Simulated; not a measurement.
# Angle-resolved view of bilayer H-MoS2, part 2 of 3

How far below the vacuum do the levels of bilayer H-MoS2 lie, and where along the normal do they sit?

From the literature, measured:
- Band energy, splitting of the two upper valence bands at Gamma (interlayer coupling of S pz): 720 meV (static ARPES, 80 eV photons; epitaxial bilayer on Ag(111); 70 K; Bilayer supported on metallic Ag(111), not freestanding). “Momentum-resolved linear dichroism in bilayer MoS2”, 2019, arxiv:1910.01848.
- Spin–orbit splitting, valence band splitting at K from A-B exciton separation: 0.15 eV (photoluminescence; CVD monolayers stacked into twisted bilayers on SiO2/Si; difference of A and B exciton PL peaks, not a direct band splitting; includes exciton binding differences). “Precise control of the interlayer twist angle in large scale MoS2 homostructures”, 2020, pmc:7195481.
- Band energy, valence band maximum at Gamma relative to Fermi level, bilayer: -1.25 eV (ARPES; CVD bilayer flake transferred onto epitaxial graphene on SiC; 300 K; Referenced to the Fermi level, so depends on doping and band alignment with the graphene/SiC substrate). “Large area molybdenum disulphide- epitaxial graphene vertical Van der Waals heterostructures”, 2016, pmc:4894673.

DFT, PBEsol, plane-wave PAW, default files, scalar-relativistic (the session's first sound run).

So far, gap on the k-mesh (eV): step 2 (the crystal that the slab is cut from) 0.841.

**3. Relaxing the atoms**

System of this step: MoS2. The cell holds 6 atoms: 4 S and 2 Mo. Its edges and angles: a = 3.169 Å, b = 3.169 Å, c = 24.292 Å, α = 90.0°, β = 90.0°, γ = 120.0°. It derives from MoS2. How the cell was made: sheets cut from a layered crystal; 2 sheets. Regions: L1, 1 atom (1 S); L2, 1 atom (1 Mo); L3, 1 atom (1 S); rest, 3 atoms (2 S and 1 Mo). Vacuum lies along c.

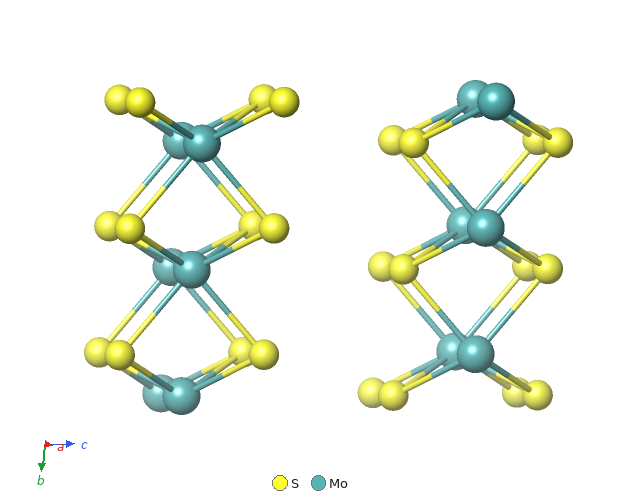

The cell of this step (sulfur yellow, molybdenum teal). 2×3×1 cells are drawn.

Levels and vacuum steps follow bond lengths, so the atoms are relaxed first. A dispersion term is on, which sets the spacing of the sheets.

input.yaml

```yaml
crystal:
  lattice:
    - [3.169, 0.0, 0.0]
    - [-1.5845, 2.744434505, 0.0]
    - [0.0, 0.0, 24.292296]
  atoms:
    - { symbol: S, position: [0.333333333, 0.666666667, 0.691260143] }
    - { symbol: Mo, position: [0.666666667, 0.333333333, 0.626830333] }
    - { symbol: S, position: [0.333333333, 0.666666667, 0.562400524] }
    - { symbol: S, position: [0.666666667, 0.333333333, 0.437599476] }
    - { symbol: Mo, position: [0.333333333, 0.666666667, 0.373169667] }
    - { symbol: S, position: [0.666666667, 0.333333333, 0.308739857] }
kpoints:
  mp_grid: { grid: [12, 12, 1] }
scf:
  occupations: { method: fermi_dirac, width: 0.02 }
  n_extra_bands: 8
hamiltonian:
  xc: pbesol
  pseudopotentials: { kind: paw }
  dispersion: d3bj
output:
  forces: true
  write_potential: true
  volumetric_format: []
relax:
  f_tol: 0.03
  max_steps: 45
```

Run with:

```console
$ dft run input.yaml --threads 4 --pin off --max-ram 10240MiB --backend cpu --events-out ev --progress --plain --runs-dir out
```

Numbers of over 12 decimals in the logs are rounded to 6 here.

The program printed:

```text
[...]
Crystal: 6 atoms, lattice volume = 211.273 Å³
Basis set: ecut = 420 eV, 4113 PW (Γ), exchange–correlation on 48×48×360 points (8 copies of the dense FFT grid, shifted against one another)
Bands: 34, of which v1, the nominal top of the filled ones, is band 26 counted from 1 (25 counted from 0)
Symmetry: 12 space group operations
[...]
k-points: 19 of 144
[...]
SCF iter   1: F=—  HF=-13342.097839 eV  |F-HF|=—  |Δ(HF+E_count)|=         —  Δρ=5.14e-3  dr2=1.08e-1  ethr=1.77e-3  ⟨swp⟩=11.7  Hψ=3780  notcnv=0
[...]
SCF iter   7: F=-13342.096891 eV  HF=-13342.096892 eV  |F-HF|=1.13e-6  |Δ(HF+E_count)|=   1.88e-5  Δρ=4.15e-5  dr2=2.85e-6  ethr=4.33e-8  ⟨swp⟩=11.2  Hψ=5885  notcnv=0
SCF 1 converged in 7 iterations: F = -13342.096891 eV  dr2 = 2.85e-6
[...]
relax step   1: F+E_penalty+E_count = -13342.09689094 eV  Δ(F+E_penalty+E_count) = +0.000e0 eV  max|allowed force component| = 3.840e-1 eV/Å  Δτ_max = 0.0000 Å  (7 SCF iters, dr2 threshold 2.25e-5 eV, accepted)
[...]
iter 1 solved again at ethr=7.57e-4 eV; its pass at ethr=3.10e-3 eV (dr2=3.94e-1 eV) is discarded
[...]
SCF iter   8: F=-13342.140168 eV  HF=-13342.140169 eV  |F-HF|=3.56e-7  |Δ(HF+E_count)|=   3.67e-6  Δρ=4.91e-5  dr2=2.09e-6  ethr=1.77e-8  ⟨swp⟩=10.8  Hψ=5880  notcnv=0
SCF 2 converged in 8 iterations: F = -13342.140168 eV  dr2 = 2.09e-6
relax step   2: F+E_penalty+E_count = -13342.14016826 eV  Δ(F+E_penalty+E_count) = -4.328e-2 eV  max|allowed force component| = 9.051e-2 eV/Å  Δτ_max = 0.1939 Å  (8 SCF iters, dr2 threshold 9.22e-6 eV, accepted)
SCF iter   1: F=—  HF=-13342.141195 eV  |F-HF|=—  |Δ(HF+E_count)|=         —  Δρ=6.06e-4  dr2=6.61e-4  ethr=1.18e-5  ⟨swp⟩=2.9  Hψ=1455  notcnv=0  defer=49
[...]
SCF iter   7: F=-13342.140904 eV  HF=-13342.140904 eV  |F-HF|=5.45e-9  |Δ(HF+E_count)|=   4.49e-8  Δρ=5.14e-6  dr2=2.48e-8  ethr=1.92e-10  ⟨swp⟩=10.9  Hψ=4802  notcnv=0
SCF 3 converged in 7 iterations: F = -13342.140904 eV  dr2 = 2.48e-8
relax step   3: F+E_penalty+E_count = -13342.14090378 eV  Δ(F+E_penalty+E_count) = -7.355e-4 eV  max|allowed force component| = 2.755e-3 eV/Å  Δτ_max = 0.0101 Å  (7 SCF iters, accepted)
NSCF: frozen V_eff on 19 k-points
the band table was solved once a step of the walk had ended and its energy, with any forces and stress, was formed, with the checks that follow a solve (3564 applications of the Hamiltonian). They found nothing against the state; the energy, forces and stress were not computed again (output.eigenvalues in the input reference)
SCF converged after 7 iterations
Free energy (F): -13342.140904 eV
[...]
Internal energy: -13342.140904 eV  (E = F + TS)
E sigma→0 (E₀):  -13342.140904 eV
Fermi energy:    3.388794 eV
[...]
--- Forces (eV/Å), atoms counted from 1 ---
  atom   1  S      0.00000000     0.00000000    -0.00071477
  atom   2  Mo     0.00000000     0.00000000    -0.00275545
  atom   3  S      0.00000000     0.00000000     0.00133848
  atom   4  S      0.00000000    -0.00000000    -0.00133848
  atom   5  Mo     0.00000000    -0.00000000     0.00275545
  atom   6  S      0.00000000    -0.00000000     0.00071477
  max |Σ_I F_I| component: 3.01e-17 eV/Å
--- Band table (eV; the first three rows and the last of 19) ---
  k-point 0: bands = [... 22 lower, 0.6473, 1.1168, 2.0449, 2.9577, 4.9600, 4.9600, 4.9954, 4.9954, ... 4 higher]
  k-point 1: bands = [... 22 lower, 0.8265, 1.3702, 2.0215, 2.7368, 4.8531, 4.8763, 5.0286, 5.0389, ... 4 higher]
  k-point 2: bands = [... 22 lower, 0.9158, 1.4218, 1.8586, 2.1189, 4.5105, 4.7148, 4.7684, 4.7690, ... 4 higher]
  k-point 18: bands = [... 22 lower, 0.1811, 0.1811, 2.0718, 2.2078, 3.8487, 3.8487, 4.8713, 5.6454, ... 4 higher]
--- Relaxed structure (3 steps of the walk, 3 accepted, 0 SCFs on fresh bases) ---
  F+E_penalty+E_count = -13342.14090378 eV   max|allowed force component| = 2.755e-3 eV/Å
  atoms:
    - { symbol: S, position: [0.333333, 0.666667, 0.683695] }
    - { symbol: Mo, position: [0.666667, 0.333333, 0.620105] }
    - { symbol: S, position: [0.333333, 0.666667, 0.556527] }
    - { symbol: S, position: [0.666667, 0.333333, 0.443473] }
    - { symbol: Mo, position: [0.333333, 0.666667, 0.379895] }
    - { symbol: S, position: [0.666667, 0.333333, 0.316305] }
```

It took 5.8 s on 4 threads of Intel Xeon Platinum 8488C (Sapphire Rapids), shared host; peak memory 0.66 GiB; 21 s of CPU time.

Step by step:

```
step  energy less that of the first step (eV)  largest force component (eV/Å)
   1                                   0.0000                          0.3840
   2                                  -0.0433                          0.0905
   3                                  -0.0440                          0.0028
```

The run keeps the 12 symmetry operations that it works with, so distortions that break them were not tested.

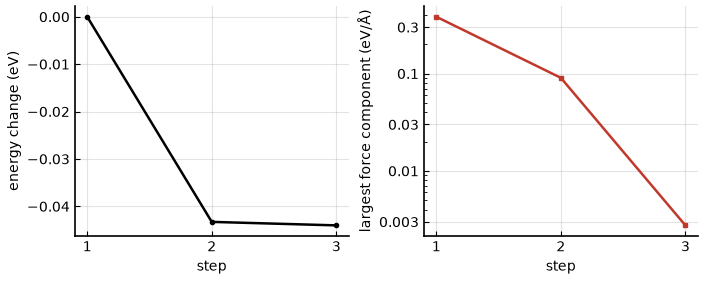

Energy and largest force along the relaxation.

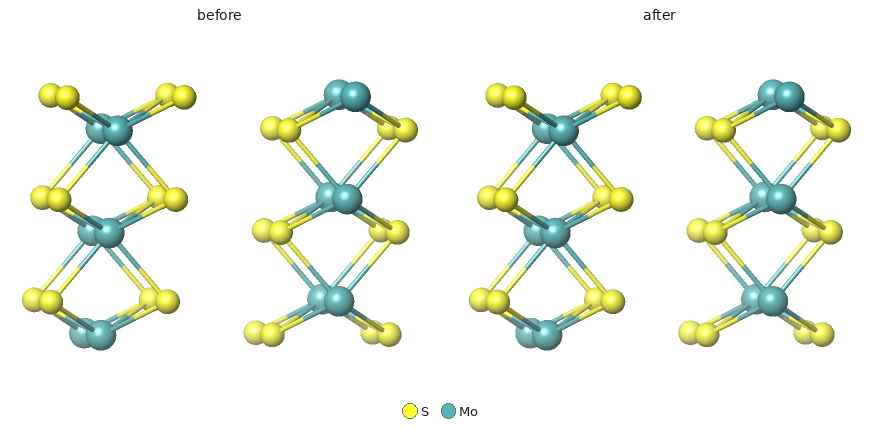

Before and after, at one scale.

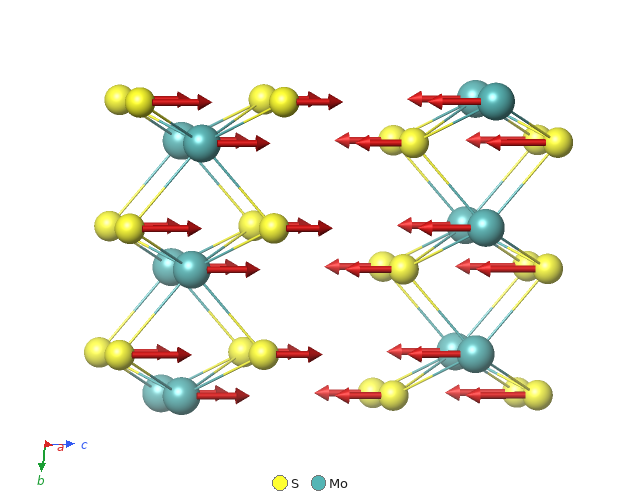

Displacements in the relaxation, exaggerated; the longest in the cell stands for 0.18 Å. 2×3×1 cells are drawn.

The atoms that moved most (Å):

```
atom     dx     dy      dz  length
  S1  0.000  0.000  -0.184   0.184
  S6  0.000  0.000   0.184   0.184
 Mo5  0.000  0.000   0.163   0.163
 Mo2  0.000  0.000  -0.163   0.163
  S3  0.000  0.000  -0.143   0.143
  S4  0.000  0.000   0.143   0.143
```

The relaxed structure:

```xyz
6
Lattice="3.1690 0.0000 0.0000 -1.5845 2.7444 0.0000 0.0000 0.0000 24.2923" Properties=species:S:1:pos:R:3
S     0.0000    1.8296   16.6085
Mo    1.5845    0.9148   15.0638
S     0.0000    1.8296   13.5193
S     1.5845    0.9148   10.7730
Mo    0.0000    1.8296    9.2285
S     1.5845    0.9148    7.6838
```

This step gave:

- free energy: -13342.1409 eV
- Fermi energy: 3.389 eV
- symmetry operations: 12
- gap on the k-mesh: 0.8911 eV
- ionisation potential, upper face: 5.227 eV
- upper vacuum level less the lowest empty level (Kohn–Sham affinity): 4.336 eV
- ionisation potential, lower face: 5.227 eV

The relaxation ends 7.3 meV an atom lower, with a largest force component of 0.0028 eV/Å.

**4. Bands by layer**

This is the main run. States are solved along the surface zone's path and weighed by where they lie along the normal, since photoemission sees the top layers.

input.yaml

```yaml
crystal:
  lattice:
    - [3.1690000002, 0.0, 0.0]
    - [-1.5845000001, 2.7444345048, 0.0]
    - [0.0, 0.0, 24.292296]
  atoms:
    - { symbol: S, position: [0.3333333333, 0.6666666667, 0.6836950918] }
    - { symbol: Mo, position: [0.6666666667, 0.3333333333, 0.620104644] }
    - { symbol: S, position: [0.3333333333, 0.6666666667, 0.5565266835] }
    - { symbol: S, position: [0.6666666667, 0.3333333333, 0.4434733165] }
    - { symbol: Mo, position: [0.3333333333, 0.6666666667, 0.379895356] }
    - { symbol: S, position: [0.6666666667, 0.3333333333, 0.3163049082] }
kpoints:
  mp_grid: { grid: [12, 12, 1] }
scf:
  occupations: { method: fermi_dirac, width: 0.02 }
  n_extra_bands: 8
hamiltonian:
  xc: pbesol
  pseudopotentials: { kind: paw }
output:
  forces: true
  write_potential: true
  volumetric_format: []
  efg: { contact_densities: true }
  dos:
    projected: true
    de: 0.05
    e_range: [-30, 12]
    method: { smearing: { sigma: 0.12, scheme: gaussian } }
  eigenstates:
    kpoints:
      - [0.33333333, 0.33333333, 0.0]
      - [0.31666667, 0.31666667, 0.0]
      - [0.3, 0.3, 0.0]
      - [0.28333333, 0.28333333, 0.0]
      - [0.26666667, 0.26666667, 0.0]
      - [0.25, 0.25, 0.0]
      # [... 40 more points ...]
      - [0.36666667, 0.26666667, 0.0]
      - [0.35, 0.3, 0.0]
    e_range: [-8.0, 6.0]
    unfold:
      supercell_matrix: [[1, 0, 0], [0, 1, 0], [0, 0, 1]]
      layers:
        axis: 3
        edges: [0.151644, 0.411685, 0.411785, 0.588215, 0.588315, 0.848356]
```

The program printed:

```text
[...]
Crystal: 6 atoms, lattice volume = 211.273 Å³
Basis set: ecut = 420 eV, 4113 PW (Γ), exchange–correlation on 48×48×360 points (8 copies of the dense FFT grid, shifted against one another)
Bands: 34, of which v1, the nominal top of the filled ones, is band 26 counted from 1 (25 counted from 0)
Symmetry: 12 space group operations
[...]
k-points: 19 of 144
[...]
SCF iter   1: F=—  HF=-13340.266746 eV  |F-HF|=—  |Δ(HF+E_count)|=         —  Δρ=5.06e-3  dr2=9.95e-2  ethr=1.77e-3  ⟨swp⟩=12.5  Hψ=3936  notcnv=0
[...]
SCF iter   9: F=-13340.265909 eV  HF=-13340.265909 eV  |F-HF|=4.96e-9  |Δ(HF+E_count)|=   2.61e-8  Δρ=1.59e-6  dr2=3.79e-9  ethr=1.92e-10  ⟨swp⟩=16.6  Hψ=5337  notcnv=0
SCF 1 converged in 9 iterations: F = -13340.265909 eV  dr2 = 3.79e-9
[...]
WARN: The input density's exchange-correlation potential varies sharply where the density is thin. Do not read a vacuum level from v_tot or v_xc, or from such a field of the output density. On a cell that repeats whose density bears no net charge and no dipole along the vacuum's axis use v_es (v_loc + v_h of the components); under efield.dipole_correction with no amplitude use v_es + v_field, which holds any external [...]
SCF converged after 9 iterations
Free energy (F): -13340.265909 eV
[...]
Internal energy: -13340.265909 eV  (E = F + TS)
E sigma→0 (E₀):  -13340.265909 eV
Fermi energy:    3.388900 eV
[...]
--- Forces (eV/Å), atoms counted from 1 ---
  atom   1  S     -0.00000000    -0.00000000     0.07303480
  atom   2  Mo     0.00000000    -0.00000000     0.09179613
  atom   3  S     -0.00000000    -0.00000000     0.03653544
  atom   4  S      0.00000000     0.00000000    -0.03653544
  atom   5  Mo    -0.00000000     0.00000000    -0.09179613
  atom   6  S      0.00000000     0.00000000    -0.07303480
  max |Σ_I F_I| component: 1.39e-17 eV/Å
[...]
atom   1  S  V_zz =    -6.101629   η = 0.0000   by run symmetry: allowed
            electrostatic potential = -1627.922437 V   contact ρ = 19703.960085 e/Å³
  atom   2  Mo V_zz =    -8.126553   η = 0.0000   by run symmetry: allowed
            electrostatic potential = -6342.517475 V   contact ρ = 594305.373153 e/Å³
  atom   3  S  V_zz =    -5.223023   η = 0.0000   by run symmetry: allowed
            electrostatic potential = -1627.886797 V   contact ρ = 19704.346805 e/Å³
  atom   4  S  V_zz =    -5.223023   η = 0.0000   by run symmetry: allowed
            electrostatic potential = -1627.886797 V   contact ρ = 19704.346805 e/Å³
  atom   5  Mo V_zz =    -8.126553   η = 0.0000   by run symmetry: allowed
            electrostatic potential = -6342.517475 V   contact ρ = 594305.373153 e/Å³
  atom   6  S  V_zz =    -6.101629   η = 0.0000   by run symmetry: allowed
            electrostatic potential = -1627.922437 V   contact ρ = 19703.960085 e/Å³
--- Band table (eV; the first three rows and the last of 19) ---
  k-point 0: bands = [... 22 lower, 0.6474, 1.1169, 2.0450, 2.9578, 4.9601, 4.9601, 4.9955, 4.9955, ... 4 higher]
  k-point 1: bands = [... 22 lower, 0.8266, 1.3704, 2.0217, 2.7369, 4.8532, 4.8763, 5.0287, 5.0390, ... 4 higher]
  k-point 2: bands = [... 22 lower, 0.9159, 1.4220, 1.8587, 2.1190, 4.5106, 4.7149, 4.7685, 4.7691, ... 4 higher]
  k-point 18: bands = [... 22 lower, 0.1813, 0.1813, 2.0719, 2.2079, 3.8488, 3.8488, 4.8715, 5.6455, ... 4 higher]
```

Elapsed: 6 s, on 4 threads; peak memory 0.71 GiB; 21 s of CPU time.

This step gave:

* free energy: -13340.2659 eV
* share of occupied states in no projected shell: 0.0112 of the occupied states in the window

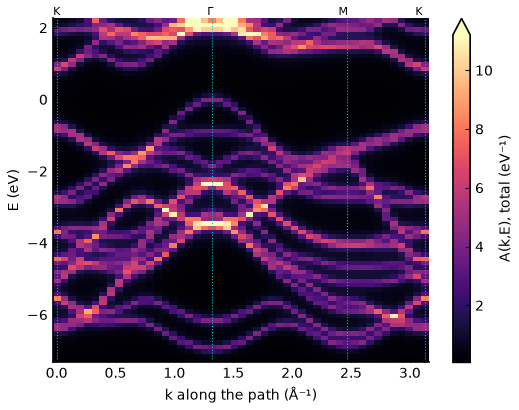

A(k,E), total over k along the path and E. Zero: valence-band maximum.

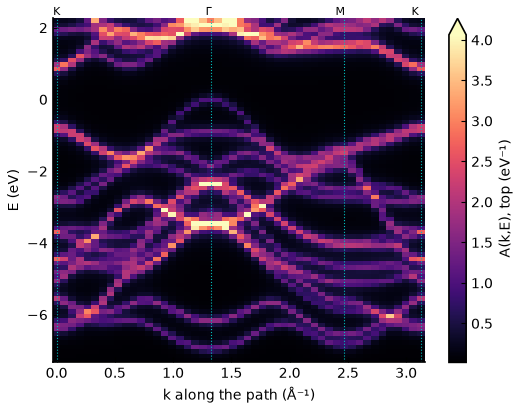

A(k,E), top over k along the path and E. Zero: valence-band maximum.

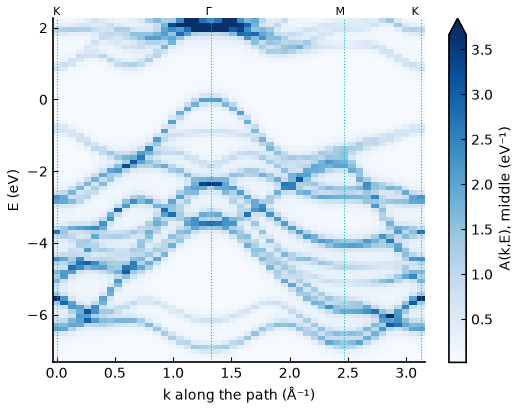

A(k,E), middle over k along the path and E. Zero: valence-band maximum.

Peaks of A(k,E) at the labelled points: for each region the eleven nearest the zero at most, each over 6 % of that point's highest, and the highest may be left out; weight and spread sum the levels within three half widths or 0.3 eV, so near peaks share levels. Peaks of the spectral function, the first 40 of 79 rows:

```
point  weight on  E (eV)  A (1/eV)  weight near the peak  rms spread of levels (eV)
    K      total   -4.85     4.951                     2                      0.112
    K      total   -4.47     8.359                     2                          0
    K      total   -3.69      8.12                     2                          0
    K      total   -2.77     8.005                     2                          0
    K      total   -0.87     5.104                     2                      0.068
    K      total   -0.77     5.093                     2                      0.068
    K      total    0.89     8.037                     2                          0
    K      total    1.91     4.148                     1                          0
    K        top   -5.07     1.596                 0.641                      0.111
    K        top   -4.85     1.536                 0.641                      0.111
    K        top   -4.47     2.939                 0.707                          0
    K        top   -3.69     2.704                 0.666                          0
    K        top   -2.77     2.354                 0.587                          0
    K        top   -0.87     2.218                 0.874                      0.068
    K        top   -0.77      2.23                 0.874                      0.068
    K        top    0.89      3.51                 0.875                          0
    K        top    1.91     1.436                 0.343                          0
    K     middle   -4.85     1.875                 0.718                      0.111
    K     middle   -4.47     2.479                 0.585                          0
    K     middle   -3.69      2.71                 0.667                          0
    K     middle   -2.77     3.292                 0.826                          0
    K     middle   -0.87     0.667                 0.251                      0.068
    K     middle   -0.77     0.631                 0.251                      0.068
    K     middle    0.89     1.011                 0.249                          0
    K     middle    1.91     1.274                 0.313                          0
    Γ      total   -6.95     4.011                     1                          0
    Γ      total   -6.17      4.05                     1                          0
    Γ      total   -3.49     16.12                     4                      0.007
    Γ      total   -3.19     5.142                     3                      0.142
    Γ      total   -2.33     14.86                     4                      0.023
    Γ      total   -1.85     4.467                     1                          0
    Γ      total   -0.91     4.123                     1                          0
    Γ      total   -0.01     4.043                     1                          0
    Γ      total    2.03     16.12                     6                      0.117
    Γ        top   -6.95     1.325                 0.329                          0
    Γ        top   -6.17     1.637                 0.405                          0
    Γ        top   -3.49     6.523                 1.627                      0.007
    Γ        top   -3.19     1.621                 1.108                      0.132
    Γ        top   -2.33     5.329                 1.433                      0.023
    Γ        top   -1.85     1.699                 0.383                          0
```

The DOS has structure finer than the step of the table below, so its rows give means over 1 eV, whole bins alone (the curve runs from -16.9 to 1.91 eV). Peaks (eV: height): total -12.9: 9.56, -4.6: 7.69, -3.9: 7.27, -1.6: 7.31; S 3p -5.8: 4.02, -4.6: 4.47, -3.9: 4.46, -2.5: 4.87; Mo 4d -4.6: 2.24, -3.9: 2.52, -1.5: 3.90, 1.5: 5.80; S 3s -12.9: 7.68; Mo 5p* -4.6: 0.152, -3.8: 0.136, -2.5: 0.141, -1.5: 0.170.

* holds the states left over by the projection beside any projected weight of its own. The DOS by E, zero at the valence-band maximum; means over each step; values in states/eV/cell:

```
E (eV)   total    S 3p    Mo 4d     S 3s   Mo 5p*   Mo 5s
   -16       0       0        0        0        0       0
   -15   0.489  0.0125  0.00377    0.281  0.00200   0.190
   -14    1.65  0.0710   0.0650     1.18   0.0188   0.313
   -13    5.84   0.146    0.790     4.72   0.0544   0.126
   -12  0.0140  1.1e-4  0.00277   0.0111   2.9e-5  7.2e-6
   -11       0       0        0        0        0       0
   -10       0       0        0        0        0       0
    -9       0       0        0        0        0       0
    -8       0       0        0        0        0       0
    -7   0.721   0.471    0.177   0.0235   0.0104  0.0391
    -6    4.94    3.07     1.55    0.102   0.0784   0.139
    -5    4.07    2.52     1.12    0.246   0.0770   0.109
    -4    5.54    3.33     1.87    0.181   0.0988  0.0638
    -3    4.71    2.84     1.65    0.106   0.0986  0.0187
    -2    5.14    3.48     1.40    0.109    0.119  0.0297
    -1    2.77   0.924     1.72   0.0404   0.0620  0.0193
     0   0.105  0.0478   0.0488  0.00583  0.00169  5.6e-4
     1    2.41   0.666     1.61   0.0295   0.0765  0.0296
```

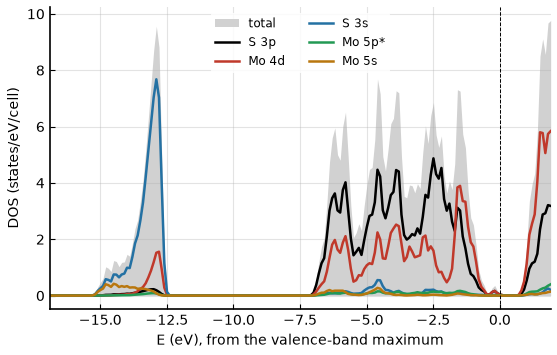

DOS, plotted against E.

This run's widths, added to any smearing of the DOS itself: Gaussian 0.2 eV, Lorentzian 0.2 eV plus 0.08 an eV of depth. The intensity by binding energy, zero at the valence-band maximum; values in % of the maximum within 13 eV:

```
binding energy (eV)  21.2 eV  40.8 eV  600 eV  1486.7 eV  5414.7 eV
                 -1     2.03     2.03    2.33       2.39       1.29
                  0     6.59     6.56    7.06       7.17       3.59
                  1     59.0     59.8    56.8       57.3       25.7
                  2     55.9     51.8    67.4       65.0       30.9
                  3     67.7     65.1    75.1       73.8       34.8
                  4     77.6     74.9    87.3       86.4       42.3
                  5     51.1     49.0    61.2       61.4       33.0
                  6     54.4     52.0    62.5       61.7       30.8
                  7     15.2     14.6    18.4       18.6       10.2
                  8     3.85     4.09    5.48       5.99       4.10
                  9     1.88     2.47    3.76       4.61       3.98
                 10     1.15     2.28    4.08       5.56       5.66
                 11    0.788     3.30    6.73       9.89       11.0
                 12        -     8.83    19.2       29.0       33.3
                 13        -     24.5    56.0       86.1        100
                 14        -     11.1    28.9       45.4       55.2
                 15        -     4.13    11.3       17.9       22.4
                 16        -     1.77    4.44       6.90       8.37
```

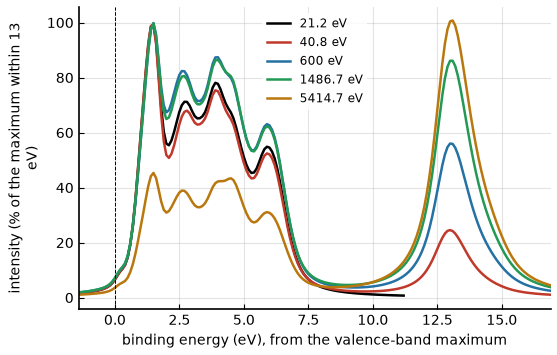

Intensity, plotted against binding energy.

[end of part 2 of 3]

[Logs are printed without paths, hosts, clocks, repeated set-up lines and the standing remarks that a program may print on its own settings, such as how far it seeks lower states.]

[Hosts, paths, dates, database ids (printed as entryN), source tags and the programs' standing remarks are cut or masked in the printed files.]

[Maps of the electrostatic potential energy from the program leave out the sawtooth potential of an applied field or a dipole correction, so their vacuum need not be flat; work functions include it.]
